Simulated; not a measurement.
# HfB2 (P6/mmm): optical mode 3 B1g against strain, fitted and tested on a withheld row

System: HfB2 (P6/mmm), 2 B and 1 Hf in the cell. From the study “HfB2 (P6/mmm): modes against biaxial strain in the (0001) plane, that of a and b”.

Method: DFT PBEsol, scalar-relativistic, plane waves, PAW; PAW set soft_1. Settings shared by all rows: cutoff 420 eV, 15×15×12 k-mesh. These are harmonic frequencies at zero temperature: anharmonic shifts, linewidths and thermal expansion are left out. Spin-orbit coupling is left out, which can matter for the heavy elements here. The PAW files were made for PBE; the program adapts parts of them to the functional of the run, but their partial waves stay those of PBE, an approximation that was not tested in this session. Only the zone centre was solved, so an instability at another wavevector cannot show here.

Optical modes are counted from below at rest and tracked from member to member by their patterns, and modes that stay within 0.3 cm⁻¹ of each other stand once; labels, where given, are those at rest; the edges not held and the atoms are relaxed in each cell; all runs use 15×15×12 k points and Methfessel-Paxton smearing of 0.2 eV.

Computed values, one withheld:

```tsv
strain (%)	optical mode 3 B1g (cm⁻¹)
-4	?
-3	585.51
-2	577.09
-1	568.39
0	559.03
1	548.55
2	536.15
3	521.42
4	507.26
```

Fit the rows given and predict the optical mode 3 B1g at strain = -4 %.

**Law.** A mode that keeps its pattern shifts smoothly with strain, linearly at first; a cubic holds the slope and its change. In symbols, ω = c0 + c1 x + c2 x² + c3 x³, x in %, with optical mode 3 B1g in cm⁻¹.

**Fit.** Least squares on 8 rows gives c0 = 558.925, c1 = -10.2303, c2 = -0.57027 and c3 = -0.03101.

```tsv
strain (%)	computed	fit	computed − fit
-3	585.51	585.321	0.189
-2	577.09	577.353	-0.263
-1	568.39	568.616	-0.226
0	559.03	558.925	0.105
1	548.55	548.093	0.457
2	536.15	535.935	0.215
3	521.42	522.264	-0.844
4	507.26	506.895	0.365
```

At zero strain the mode shifts by -10.2 cm⁻¹, or -1.83 %, for each percent of strain.

**Prediction.** At strain = -4 % the law predicts 592.707 cm⁻¹. The computed value is 593.79 cm⁻¹, 1.083 above the prediction (0.2 % of it). The row lies beyond the fitted rows, so this is an extrapolation. The miss is 2.7 times the rms residual of the fit, 0.398.

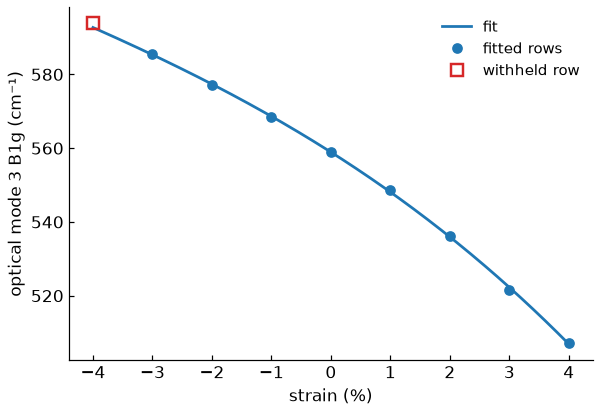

The rows, the fitted law and the withheld row.

Measured cost of this study's runs, whether or not they are used above (PBEsol, HfB2, 3 atoms, k-mesh 15×15×12, cutoff 420 eV), all on 4 threads of Arm Neoverse V1, shared host:

| run | runs | wall time |
| --- | --- | --- |
| cell relaxation | 10 | 7.9 to 15 s each |
| DFPT phonons | 9 | 38 to 41 s each |

[Logs are printed without paths, hosts, clocks, repeated set-up lines and the standing remarks that a program may print on its own settings, such as how far it seeks lower states.]

[Hosts, paths, dates, database ids (printed as entryN), source tags and the programs' standing remarks are cut or masked in the printed files.]
